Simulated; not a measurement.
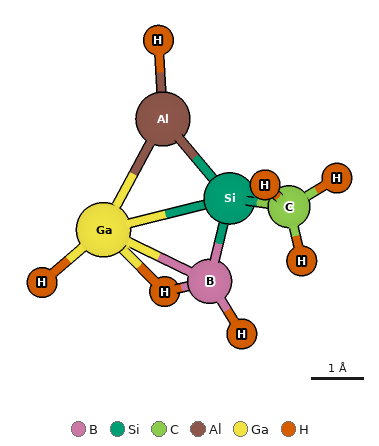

*The structure as given in the input (ball-and-stick view, seen at a tilt). Sticks mark near contacts.*

Single-point calculation, with input and output: CH₇AlBGaSi

CH₇AlBGaSi, computed with RKS rPW86-PBE-d4/def2-SVP.

The geometry comes from this level: PBE0-D4/def2-TZVP.

## Input file
```yaml
crystal:
  periodic: [false, false, false]
  atoms:
    - {symbol: B, position_ang: [-0.972688, 0.966970, 0.612492]}
    - {symbol: Si, position_ang: [0.169135, -0.505203, 0.164350]}
    - {symbol: C, position_ang: [1.646706, -0.818101, 1.287265]}
    - {symbol: Al, position_ang: [-0.901825, -1.265290, -1.772542]}
    - {symbol: Ga, position_ang: [-0.903295, 1.168135, -1.654553]}
    - {symbol: H, position_ang: [-1.866560, 1.500804, -0.065823]}
    - {symbol: H, position_ang: [-0.939671, 1.526256, 1.669735]}
    - {symbol: H, position_ang: [1.525161, -1.780563, 1.791140]}
    - {symbol: H, position_ang: [2.573190, -0.858292, 0.711901]}
    - {symbol: H, position_ang: [1.730014, -0.034271, 2.041546]}
    - {symbol: H, position_ang: [-1.182475, -2.557910, -2.640670]}
    - {symbol: H, position_ang: [-0.877675, 2.657466, -2.144840]}
basis:
  gaussian: {orbitals: def2-SVP}
hamiltonian: {xc: {name: rPW86-PBE}, dispersion: d4}
```

Machine: 4 threads of Arm Neoverse V2, 23 GiB of memory available, shared host.

Command:
```bash
dft run in.yaml --threads 4 --pin off --events-out ev --progress --plain --max-ram 10444MiB
```

## What the program printed
```
Functional definition: rPW86-PBE
  name "rPW86-PBE"
  cite "Murray, Lee & Langreth, J. Chem. Theory Comput. 5, 2754 (2009) doi:10.1021/ct900365q"
  cite "Perdew, Burke & Ernzerhof, Phys. Rev. Lett. 77, 3865 (1996) doi:10.1103/PhysRevLett.77.3865"
  parent pbe
  exchange = rpw86_x
  correlation = pbe_c
1462 factors; their error is unknown
mean field evaluation 1: about -68691.7616 eV, gradient 7.7e1 eV
mean field evaluation 2: about -68605.1719 eV, gradient 1.6e2 eV
mean field evaluation 4: about -68704.5957 eV, gradient 2.8e1 eV
mean field evaluation 8: about -68708.0809 eV, gradient 5.3e-1 eV
mean field evaluation 16: about -68708.0010 eV, gradient 4.0e-4 eV
mean field -68708.00099622 eV, -2524.9724646553 hartree, gradient 2.2e-5 eV, S^2 0.000000; 0 other end points of the search recorded, 0 dependent functions left out
reference -68708.00112494 eV, -2524.9724693856 hartree; 38, 38 occupied and 93, 93 virtual orbitals, 1462 factors
Total energy: -68708.37259962 eV, -2524.9861208286 hartree
```

## Key numbers

```tsv
quantity	value
outcome	converged
total energy	−68708.3726 eV
mean-field energy	−68708.0011 eV
dispersion energy	−0.3715 eV
SCF solution under orbital rotations	stable
wall time	3 s (CPU time 11 s)
peak memory	0.51 GiB
```
